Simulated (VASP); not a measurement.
# Bands of BiPd along high-symmetry lines, by element

Sobolevskite (BiPd) in the hexagonal space group P6₃/mmc; a = 4.173 Å and c = 5.613 Å. An LDA calculation by VASP (8 × 8 × 6 k-points). The size of the dots shows how much of each state lies on each element, as shares of the weight projected on atoms.

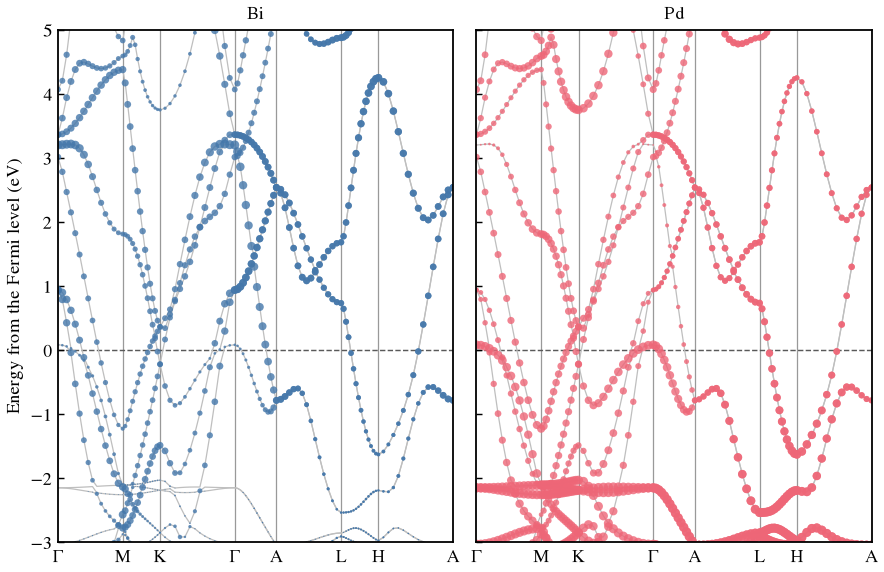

Within 0.3 eV of the Fermi level the states on these lines have 69 % of their weight on Pd and 31 % on Bi. Spin–orbit coupling is left out; with Bi in the crystal it would split and shift some of these bands, gaps included.

Run time: 2.1 min on 4 MPI ranks of AMD EPYC 7R43 (Zen 3), shared host (VASP, SCF and bands, LDA, BiPd, 4 atoms, k-mesh 8×8×6, cutoff 400 eV).
